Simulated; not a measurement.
# The hydrogen interstitial H_i (antibonding, by C) in SiC (P6_3mc) at charge −1, part 2 of 2

One charge state (−1) of a hydrogen interstitial in SiC (P6_3mc), run in a cell of 108 host atoms with 1 H put in.

Plane-wave PAW DFT, r2SCAN; relaxation and single points of a defect supercell at fixed charge in a uniform background.

So far: Set-up; Relaxing the atoms, r2SCAN.

## Step 2: Relaxing the atoms, r2SCAN (continued)

Level of this step: plane-wave PAW DFT, r2SCAN; relaxation of all atoms of a defect supercell at fixed charge in a uniform background; PAW set soft_1.

Relaxation path (22 of 25):

```csv
step,energy less that of the first step (eV),largest force component (eV/Å)
1,0.0000,3.3900
2,-3.5588,1.5782
3,-3.6647,9.7252
4,-4.6603,1.0945
6,-4.6932,0.2449
7,-4.7008,0.3264
8,-4.7064,0.2538
9,-4.7097,0.1421
10,-4.7200,0.0646
11,-4.7227,0.0676
12,-4.7246,0.0654
14,-4.7421,0.5232
15,-4.7768,0.7000
16,-4.9398,0.6000
17,-5.2405,1.9538
18,-5.9208,2.3498
19,-6.5467,2.0288
20,-7.2107,1.0301
22,-7.3409,0.1704
23,-7.3469,0.0466
24,-7.3467,0.0447
25,-7.3472,0.0097
```

Relaxation steps 22, 24 were tried and not accepted.

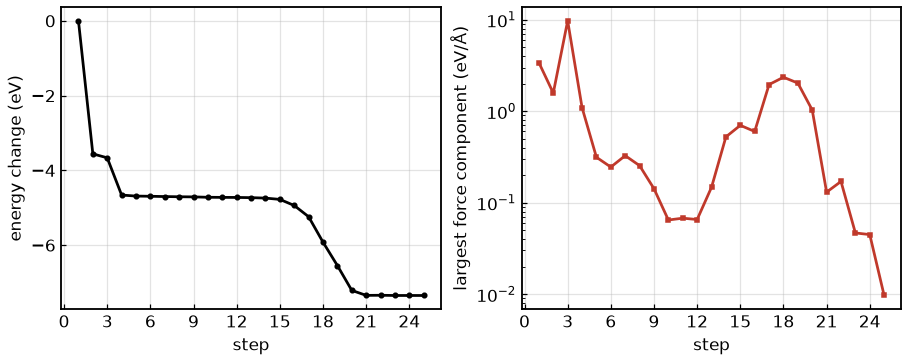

Energy and largest force along the relaxation.

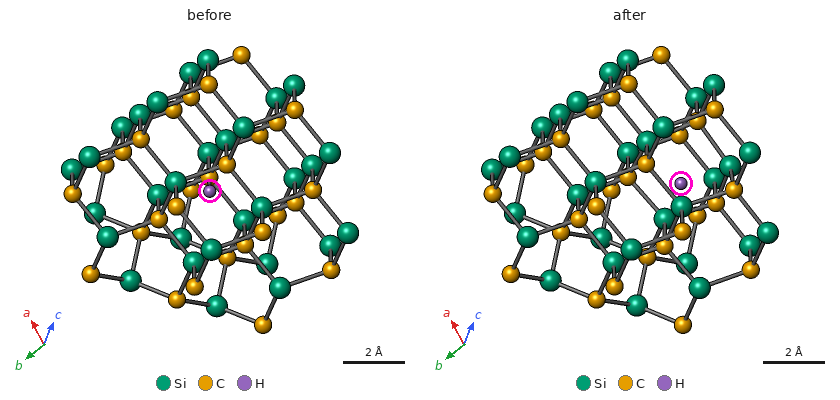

Before and after: the atoms that start within 5 Å of the centre. H109, which moves most, is ringed if it is among them.

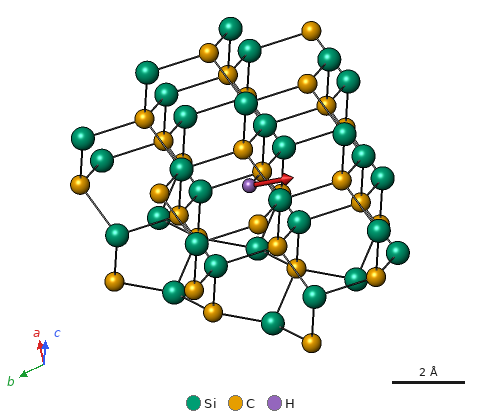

Displacements in the relaxation from the typed sites near the centre, scaled, the mean shift taken out; the longest in the cell stands for 1.71 Å.

The atoms that moved most (Å, from the sites as typed, ahead of the random displacement, the mean shift of all atoms taken out):

```csv
atom,dx,dy,dz,length
H109,-0.619,-1.352,0.853,1.714
Si3,0.005,0.075,-0.032,0.082
C59,0.041,0.034,-0.043,0.068
Si15,0.058,-0.018,-0.030,0.068
Si53,0.002,0.014,0.066,0.067
Si51,-0.048,-0.019,-0.032,0.061
C23,-0.032,0.034,-0.039,0.061
C57,0.007,0.052,0.027,0.059
```

The largest force component ends at 0.0097 eV/Å, within the tolerance of 0.02 eV/Å. The energy fell by 7.35 eV, counted from the randomly displaced start.

Neighbours of H109 at the end:

```csv
atom,distance (Å)
Si53,1.757
Si15,1.762
Si3,1.764
Si51,1.765
C23,2.162
C9,2.164
C57,2.165
C11,2.166
C59,2.167
C45,2.169
```

## Step 3: Single point on the relaxed structure

Defect states can disperse in a cell of this size, so the energy is taken again at a 2×2×2 shifted mesh, on the relaxed structure. This run also reports how far each state near the gap is spread.

The sampling is now a 2×2×2 shifted mesh.

File qm1.point/input.yaml:

```yaml
crystal:
  checkpoint: "../qm1.relax.run"
  host: checkpoint
total_charge: -1
basis:
  ecutwfc: 500
  xc_grid: 2
hamiltonian:
  xc: r2scan
  pseudopotentials: { kind: paw, paw: { folder: soft_1 } }
kpoints:
  mp_grid: { grid: [2, 2, 2], shift: [0.5, 0.5, 0.5] }
scf:
  occupations: { method: fermi_dirac, width: 0.01 }
  max_iter: 80
output:
  forces: true
  eigenvalues: true
  charged_corrections:
    epsilon: [7.09, 7.09, 7.35]
    static_epsilon: [10.43, 10.43, 10.95]
    defect_position: [0.490717, 0.509283, 0.565909]
  eigenstates: { localisation: true }
  populations: true
  band_densities: [{ bands: [v1, v1] }, { bands: [c1, c1] }]
  write_density: true
  write_potential: true
  volumetric_format: npy
checkpoint:
  read: "../qm1.relax.run"
  write: "../qm1.point.run"
  compress: false
  write_wavefunctions: false
  write_every: 100000
```

Run with:

```
dft run input.yaml --threads 8 --pin off --max-ram 15073MiB --backend cpu --events-out ev --progress --plain --runs-dir out
```

Numbers of over 12 decimals in the logs are rounded to 6 here.

Output:

```text
[...]
crystal.checkpoint: the structure is that of <dir>, a `relax` run, at its step 25: its result, under r2scan at a charge of -1 e; 109 atoms read, 0 with a starting moment; crystal.structure_sha256 for this input is
[...]
Crystal: 109 atoms, lattice volume = 1018.630 Å³
Basis set: ecut = 500 eV, 25889 PW (Γ), exchange–correlation on 144×144×216 points (8 copies of the dense FFT grid, shifted against one another)
Bands: 326, of which v1, the nominal top of the filled ones, is band 217 counted from 1 (216 counted from 0)
Symmetry: 1 space group operations
[...]
k-points: 4 of 8 (time reversal used)
[...]
SCF iter   6: F=-48126.310276 eV  HF=-48126.310276 eV  |F-HF|=3.75e-9  |Δ(HF+E_count)|=   8.45e-8  Δρ=1.02e-6  dr2=1.32e-8  dr2_τ=1.06e-9  ethr=2.30e-11  ⟨swp⟩=16.2  Hψ=9880  notcnv=0
SCF 1 converged in 6 iterations: F = -48126.310276 eV  dr2 = 1.32e-8
[...]
SCF converged after 6 iterations
Free energy (F): -48126.310276 eV
[...]
Internal energy: -48126.310276 eV  (E = F + TS)
E sigma→0 (E₀):  -48126.310276 eV
Fermi energy:    12.177815 eV
[...]
--- Forces (eV/Å), atoms counted from 1 ---
  atom   1  Si     0.05548964    -0.04185253     0.06464675
  atom   2  Si    -0.05864235     0.02760615     0.04211659
  [... 12 atoms left out ...]
  atom  15  Si     0.04952134    -0.02791072     0.00434107
  [... 7 atoms left out ...]
  atom  23  C     -0.09118547     0.04500971    -0.06374995
  [... 27 atoms left out ...]
  atom  51  Si     0.00174219    -0.03047599     0.01409664
  [... 1 atom left out ...]
  atom  53  Si     0.02180278    -0.00962383     0.04948471
  [... 3 atoms left out ...]
  atom  57  C      0.00358566    -0.00656661    -0.12446673
  [... 1 atom left out ...]
  atom  59  C     -0.09325806     0.04866495     0.04543963
  [... 3 atoms left out ...]
  atom  63  Si     0.06455050    -0.00027808     0.03907575
  [... 7 atoms left out ...]
  atom  71  C     -0.01818874     0.02636348    -0.01347946
  [... 29 atoms left out ...]
  atom 101  Si     0.06595498    -0.00672206     0.03027064
  [... 7 atoms left out ...]
  atom 109  H      0.03008577    -0.00956095     0.01480779
  max |Σ_I F_I| component: 6.24e-2 eV/Å
[...]
F Makov-Payne    = n/a  (the rows are of the electrons' constant alone; dft place-levels tells what screens the charge)
[...]
--- Band table (eV) ---
[...]
[... further k-points left out ...]
--- Löwdin populations: 109 sites ---
  site symbol       q [e]
     0     Si      2.8722
     1     Si      2.8792
  [... 12 atoms left out ...]
    14     Si      2.8955
  [... 7 atoms left out ...]
    22      C      5.0423
  [... 27 atoms left out ...]
    50     Si      2.8962
  [... 1 atom left out ...]
    52     Si      2.8935
  [... 3 atoms left out ...]
    56      C      5.0387
  [... 1 atom left out ...]
    58      C      5.0429
  [... 3 atoms left out ...]
    62     Si      2.8882
  [... 7 atoms left out ...]
    70      C      5.0385
  [... 29 atoms left out ...]
   100     Si      2.8863
  [... 7 atoms left out ...]
   108      H      1.2292
  spilling = 0.010813 (of n_electrons = 434.000000)
--- Band densities, each state counted as filled ---
  window                                       electrons  max residual (eV)  cut levels
  bands: [v1, v1]                               2.000000             3.1e-9           0
  bands: [c1, c1]                               2.000000             1.5e-4           0
```

The job ended after 2.7 min (8 threads of Arm Neoverse N1, shared host; peak memory 7.5 GiB; 21 min of CPU time).

Under r2SCAN at a 2×2×2 shifted mesh the largest force component on this structure is 0.15 eV/Å, so it isn't at rest in these settings.

States next to the filling edge at the first k-point, on the run's own zero (eigenstates.tsv). The participation number counts the atoms that a state is spread over, of 109; bands count from 0.

```csv
spin,band,energy (eV),occupation,participation,largest share on,share
both,211,9.988,2.00,71.9,C44,0.03
both,212,10.122,2.00,76.4,C21,0.03
both,213,10.158,2.00,70.1,C93,0.03
both,214,10.222,2.00,71.1,C33,0.04
both,215,10.376,2.00,71.1,C21,0.03
both,216,11.132,2.00,12.0,H109,0.25
both,217,13.451,0.00,82.0,Si64,0.02
both,218,13.507,0.00,64.5,Si40,0.03
both,219,13.839,0.00,83.6,Si27,0.02
both,220,14.025,0.00,104.7,Si13,0.02
both,221,14.241,0.00,93.4,Si99,0.02
```

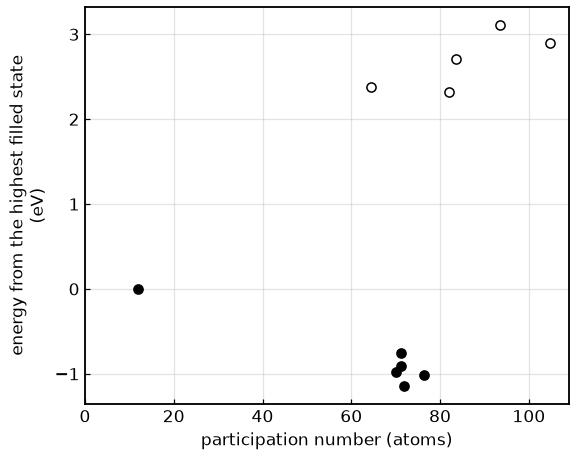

States next to the filling edge at the first k-point: energy against spread. Filled marks are occupied, open marks empty.

Under r2SCAN at the first k-point of a 2×2×2 shifted mesh, the highest filled state is spread over 12 of 109 atoms, and the lowest empty one, 2.32 eV above it, is spread over 82 of 109 atoms.

Löwdin populations of the atoms near the centre, and their excess over far atoms of the same element, which can also hold differences between inequivalent host sites (the log counts sites from 0):

```csv
atom,distance from the centre (Å),electrons,excess
C59,1.11,5.043,0.005
H109,1.72,1.229,-
Si51,1.74,2.896,0.008
Si53,1.74,2.893,0.005
Si101,1.81,2.886,-0.002
C71,2.21,5.039,0.001
C23,2.23,5.042,0.005
C57,2.23,5.039,0.001
```

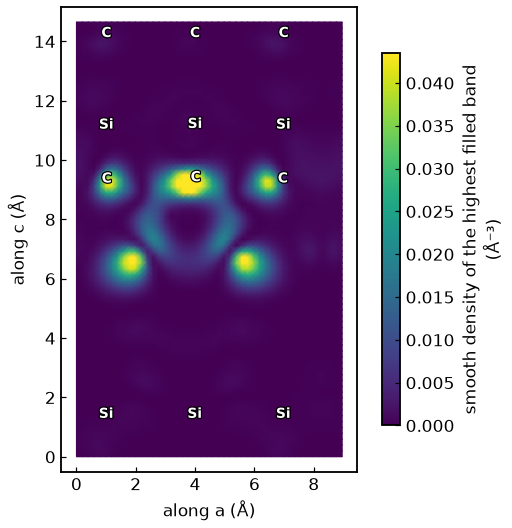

Smooth density of the highest filled band in the ac plane at fractional y = 0.509, through the centre, with atoms of Si and C within 0.45 Å of it.

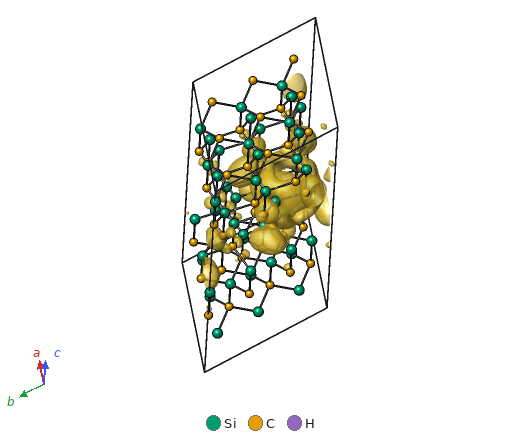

Surface of smooth density of the highest filled band = 0.0062 Å⁻³, which holds about 70 % of the integral of its size.

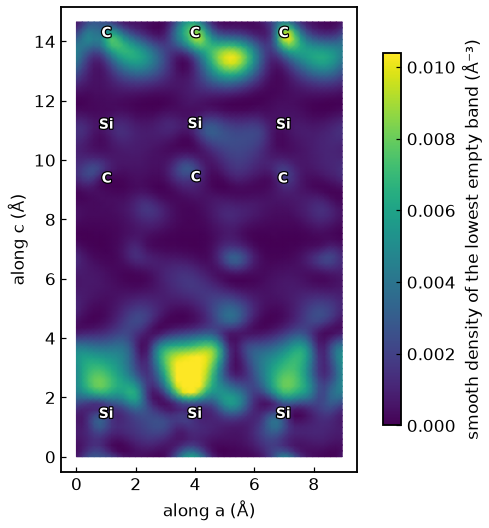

Smooth density of the lowest empty band in the ac plane at fractional y = 0.509, through the centre, with atoms of Si and C within 0.45 Å of it.

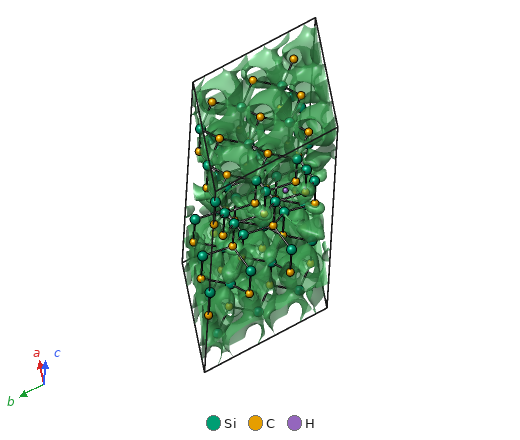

Surface of smooth density of the lowest empty band = 0.0022 Å⁻³, which holds about 70 % of the integral of its size.

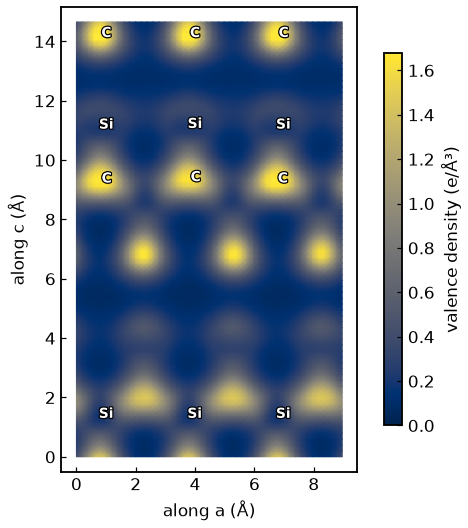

Valence density in the ac plane at fractional y = 0.509, through the centre, with atoms of Si and C within 0.45 Å of it. It is the smooth field of the valence electrons, not physical close to the nuclei.

From the caveats of place-levels on the r2SCAN run of this state at a 2×2×2 shifted mesh, each cut to its opening words:

- charge −1: how wide its charge is, is not read beside other atoms or cores, and a band state would take no correction

## Step 4: What came out

```json
{
  "charge": "−1",
  "total moment": "none, the run has no spin polarisation",
  "energy gained in the first finished relaxation of this state as set up": "7.35 eV, from the start as set up",
  "largest displacement from the places given at the start": "1.71 Å",
  "neighbours of H109": "Si 1.76, Si 1.76, Si 1.76, Si 1.77, C 2.16, C 2.16, C 2.17, C 2.17, C 2.17, C 2.17 Å",
  "highest filled state at the first k-point": "spread over 12 of 109 atoms",
  "lowest empty state at the first k-point": "2.32 eV above it, spread over 82 of 109 atoms"
}
```

What this shows: At charge −1 the cell relaxes by 7.35 eV from its start (a figure that depends in part on that start) in its first finished relaxation; after the last one (r2SCAN) atoms stand up to 1.71 Å from the places given at the start; at the first k-point the highest filled state is spread over 12 of 109 atoms and the lowest empty one lies 2.32 eV above it. place-levels (r2SCAN) holds charge −1 at 0 μB, and puts (0/−1) at 0.25 eV (with band filling) (no change of the lowest state) above the valence top, with a gap of 2.36 eV. The energy fell by 7.347 eV from the randomly displaced start; against the sites as typed, H109 ends farthest off, by 1.71 Å, once the mean shift is taken out. H109 ends 1.72 Å from where it was put, so the defect's name tells the start alone. Against a neutral run at the same places, place-levels reads the difference in charge as wide (1.39 Å where it is widest against the cell, wide from 1.34 Å); the carrier so read can be that of either run. What this leaves open: the images are only 9.0 Å apart; r2SCAN makes the gap too small and tends to spread out bound carriers; force components of up to 0.15 eV/Å remain in a run at the final settings.

[Logs are printed without paths, hosts, clocks, repeated set-up lines and the standing remarks that a program may print on its own settings, such as how far it seeks lower states.]

[Hosts, paths, dates, database ids (printed as entryN), source tags and the programs' standing remarks are cut or masked in the printed files.]

[A defect's name tells the site on which it was built; relaxed atoms can leave that site.]

[For some hosts the program warned that the k-mesh of the response run may be too coarse for force constants and the static dielectric constant; such warnings are not shown here.]
